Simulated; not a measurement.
# AlRu: a test of stability by relaxation

Aim: for AlRu, break the symmetry and see whether a relaxation comes back.

Program: an electronic-structure code. Level of theory: DFT PBEsol, scalar-relativistic, plane waves, PAW. These are calculated values, not measurements.

2 further runs of the same task are left out: 2 set aside as unsound or not needed.

## Step 1: The system as given

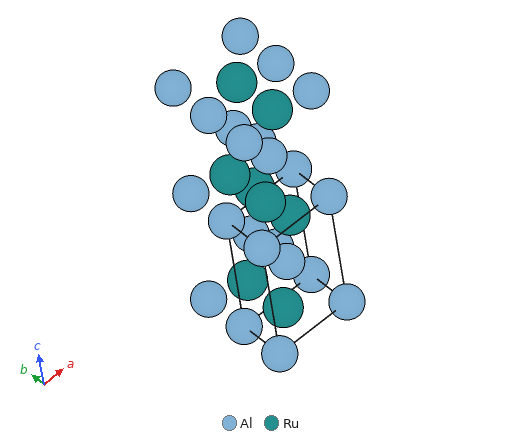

Start, viewed slightly off an axis; aluminium light blue, ruthenium teal. 1×2×2 cells are drawn. Atoms on the faces are drawn again on the opposite ones.

As a file:

```
CELL_PARAMETERS angstrom
-2.97641 0.00000 -2.97641
0.00000 -2.97641 -2.97641
-2.97641 -2.97641 0.00000
ATOMIC_POSITIONS crystal
Al 0.00000 0.00000 0.00000
Al 0.50000 0.50000 0.50000
Ru 0.25000 0.25000 0.25000
Ru 0.75000 0.75000 0.75000
```

It is built from the cell relaxed beforehand with the same method (13.18 Å³/atom).

## Step 2: The undisturbed cell

File input.yaml:

```yaml
crystal:
  lattice:
    - [-2.9764078229, 0.0, -2.9764078229]
    - [0.0, -2.9764078229, -2.9764078229]
    - [-2.9764078229, -2.9764078229, 0.0]
  atoms:
    - { symbol: Al, position: [0.0, 0.0, 0.0] }
    - { symbol: Al, position: [0.5, 0.5, 0.5] }
    - { symbol: Ru, position: [0.25, 0.25, 0.25] }
    - { symbol: Ru, position: [0.75, 0.75, 0.75] }
basis:
  ecutwfc: 420
kpoints:
  mp_grid: { grid: [10, 10, 10] }
hamiltonian:
  xc: pbesol
scf:
  occupations: { method: gaussian, width: 0.15 }
output:
  forces: true
  stress: true
  eigenvalues: true
  write_density: true
  write_potential: true
  elf: true
  volumetric_format: npy
```

Started as:

```bash
$ dft run input.yaml --threads 1 --pin off --max-ram 2560MiB --backend cpu --events-out ev --progress --plain --runs-dir out
```

Output (excerpt; [...] marks lines left out):

```text
Warning: RAYON_NUM_THREADS=1 ignored (pool sized by the plan → 1); use --threads N
[...]
Pseudopotentials: kind: paw
Pseudopotential: Al, paw, valence charge 3, recommended cutoff 420 eV (normal), Al.paw
Pseudopotential: Ru, paw, valence charge 16, recommended cutoff 420 eV (normal), Ru.paw
Functional definition: PBEsol
[...]
Crystal: 4 atoms, lattice volume = 52.736 Å³
Basis set: ecut = 420 eV, 965 PW (Γ), exchange–correlation on 60×60×60 points (8 copies of the dense FFT grid, shifted against one another)
Bands: 23, of which v1, the nominal top of the filled ones, is band 19 counted from 1 (18 counted from 0)
Symmetry: 96 space group operations
Space group: Pm-3m (ITA 221), of the structure as read, at distance tolerance 3.8e-5 Å
k-points: 47 of 1000
[...]
SCF iter   1: F=—  HF=-12684.636584 eV  |F-HF|=—  |Δ(HF+E_count)|=         —  Δρ=8.82e-3  dr2=4.63e-2  ethr=1.77e-3  ⟨swp⟩=5.1  Hψ=4449  notcnv=0
[...]
SCF iter   6: F=-12684.626649 eV  HF=-12684.626649 eV  |F-HF|=3.83e-9  |Δ(HF+E_count)|=   8.65e-8  Δρ=4.36e-6  dr2=8.42e-9  ethr=2.63e-10  ⟨swp⟩=7.9  Hψ=6509  notcnv=0
[...]
SCF converged after 6 iterations
Free energy (F): -12684.626649 eV
[...]
E sigma→0 (E₀):  -12684.607974 eV
Entropy (-TS):   -0.037350 eV (-9.338 meV/atom)
Fermi energy:    16.300810 eV
[...]
--- Forces (eV/Å), atoms counted from 1 ---
  atom   1  Al     0.00000000    -0.00000000    -0.00000000
  atom   2  Al     0.00000000    -0.00000000     0.00000000
  atom   3  Ru    -0.00000000     0.00000000    -0.00000000
  atom   4  Ru    -0.00000000    -0.00000000    -0.00000000
[...]
--- Stress (GPa, compression-positive) ---
       -0.003948       0.000000      -0.000000
       -0.000000      -0.003948      -0.000000
       -0.000000       0.000000      -0.003948
  P = ⅓ Tr σ = -0.0039 GPa (-0.039 kbar)
--- Band table (eV; the first three rows and the last of 47) ---
  k-point 0: bands = ["-55.4349", "-55.3850", "-25.5758", "-25.5758", "-25.5758", "-25.4051", "-25.4051", "-25.4051", "6.5287", "11.5753", "11.5753", "11.5753", "12.6166", "12.6166", "16.4869", "16.4869", "16.4869", "17.9558", "17.9558", "18.9800", "20.4254", "20.4254", "20.4254"]
[...]
```

It took 3.8 s on 1 thread of Arm Neoverse V1, shared host; peak memory 0.34 GiB.

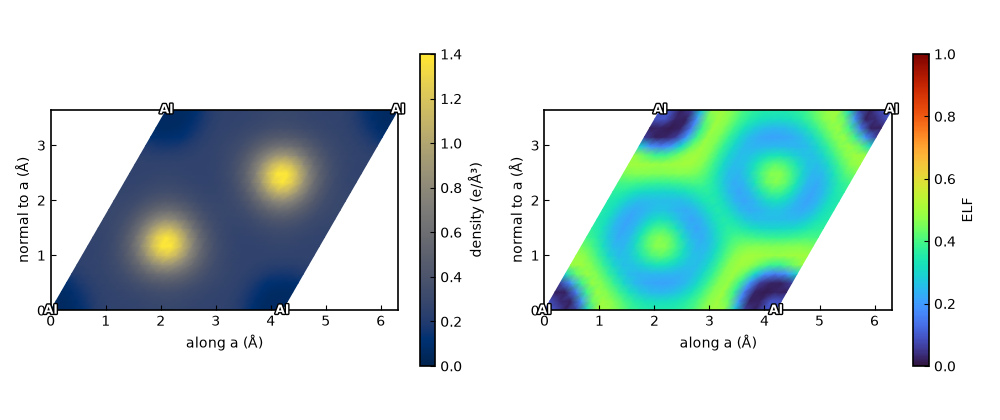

Density (left) and ELF (right) in a lattice plane of the grid's cell (edges 4.21 and 4.21 Å, at 0.000 of the third edge), which holds Al. Only atoms in the plane are labelled. Both are smooth fields of the valence electrons: close to the nuclei they are not physical.

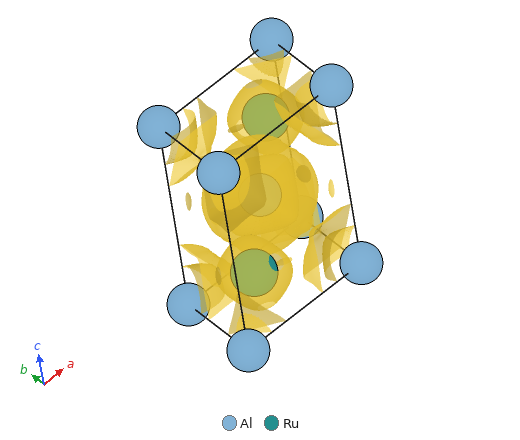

Surface of ELF = 0.43, drawn in one cell.

Outside the cores ELF peaks at 0.50 in the shell around Al, 1.1 Å from Al; 0.49 on the Al–Ru line, 0.9 Å from Al.

The cell is repeated 2 times, 4 atoms in all. The reference gives a free energy of -12684.6266 eV, pressure 0.00 GPa, largest force 0.000 eV/Å and gap on the mesh none (metal).

## Step 3: The disturbance

All atoms moved at random, sigma 0.25 Å a component. Displacements in the unstrained cell, with the mean shift removed:

```
atom  ux (Å)  uy (Å)  uz (Å)
 Al1  -0.005  -0.086  -0.223
 Al2   0.328   0.333   0.193
 Ru3  -0.387  -0.262  -0.180
 Ru4   0.065   0.015   0.210
```

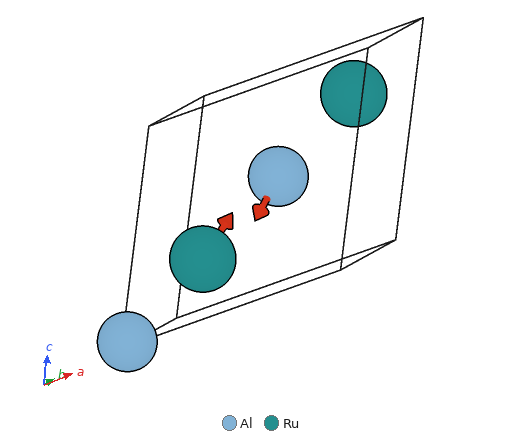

The displacements as arrows, enlarged. Each atom of the cell is drawn once.

## Step 4: Single point of the disturbed structure

File input.yaml:

```yaml
crystal:
  lattice:
    - [-2.9764078229, 0.0, -2.9764078229]
    - [0.0, -2.9764078229, -2.9764078229]
    - [-2.9764078229, -2.9764078229, 0.0]
  atoms:
    - { symbol: Al, position: [0.0238014736, 0.0512216548, -0.0221732343] }
    - { symbol: Al, position: [0.4684430936, 0.4666322074, 0.4215254013] }
    - { symbol: Ru, position: [0.3013493919, 0.2591826572, 0.3288204261] }
    - { symbol: Ru, position: [0.7064060409, 0.7229634806, 0.7718274069] }
basis:
  ecutwfc: 420
kpoints:
  mp_grid: { grid: [10, 10, 10] }
hamiltonian:
  xc: pbesol
scf:
  occupations: { method: gaussian, width: 0.15 }
output:
  forces: true
  stress: true
  eigenvalues: true
```

Started as:

```bash
$ dft run input.yaml --threads 1 --pin off --max-ram 2560MiB --backend cpu --events-out ev --progress --plain --runs-dir out
```

Output (excerpt; [...] marks lines left out):

```text
Warning: RAYON_NUM_THREADS=1 ignored (pool sized by the plan → 1); use --threads N
[...]
Pseudopotentials: kind: paw
Pseudopotential: Al, paw, valence charge 3, recommended cutoff 420 eV (normal), Al.paw
Pseudopotential: Ru, paw, valence charge 16, recommended cutoff 420 eV (normal), Ru.paw
Functional definition: PBEsol
[...]
Crystal: 4 atoms, lattice volume = 52.736 Å³
Basis set: ecut = 420 eV, 965 PW (Γ), exchange–correlation on 60×60×60 points (8 copies of the dense FFT grid, shifted against one another)
Bands: 23, of which v1, the nominal top of the filled ones, is band 19 counted from 1 (18 counted from 0)
Symmetry: 1 space group operations
Space group: P1 (ITA 1), of the structure as read, at distance tolerance 3.8e-5 Å
k-points: 504 of 1000 (time reversal used)
[...]
SCF iter   1: F=—  HF=-12674.235411 eV  |F-HF|=—  |Δ(HF+E_count)|=         —  Δρ=2.34e-2  dr2=4.83e-1  ethr=1.77e-3  ⟨swp⟩=5.4  Hψ=53306  notcnv=0
[...]
SCF iter   7: F=-12674.167848 eV  HF=-12674.167848 eV  |F-HF|=3.17e-8  |Δ(HF+E_count)|=   6.24e-8  Δρ=8.73e-6  dr2=4.65e-8  ethr=2.63e-10  ⟨swp⟩=5.1  Hψ=51199  notcnv=0
[...]
SCF converged after 7 iterations
Free energy (F): -12674.167848 eV
[...]
E sigma→0 (E₀):  -12674.151563 eV
Entropy (-TS):   -0.032570 eV (-8.142 meV/atom)
Fermi energy:    16.472089 eV
[...]
--- Forces (eV/Å), atoms counted from 1 ---
  atom   1  Al    -1.58974151    -0.46309372     3.38644729
  atom   2  Al   -17.16711978   -19.93285078   -21.29806407
  atom   3  Ru    18.95419429    19.90229799    22.16158051
  atom   4  Ru    -0.19740026     0.49358988    -4.25011087
[...]
--- Stress (GPa, compression-positive) ---
       54.720873      35.523689      33.055647
       35.523695      63.804231      41.098194
       33.055653      41.098192      91.809839
  P = ⅓ Tr σ = 70.1116 GPa (701.116 kbar)
--- Band table (eV; the first three rows and the last of 504) ---
[... band rows left out ...]
[...]
```

Wall time 54 s (1 thread of Arm Neoverse V1, shared host); peak memory 0.76 GiB.

[end of part 1 of 2]
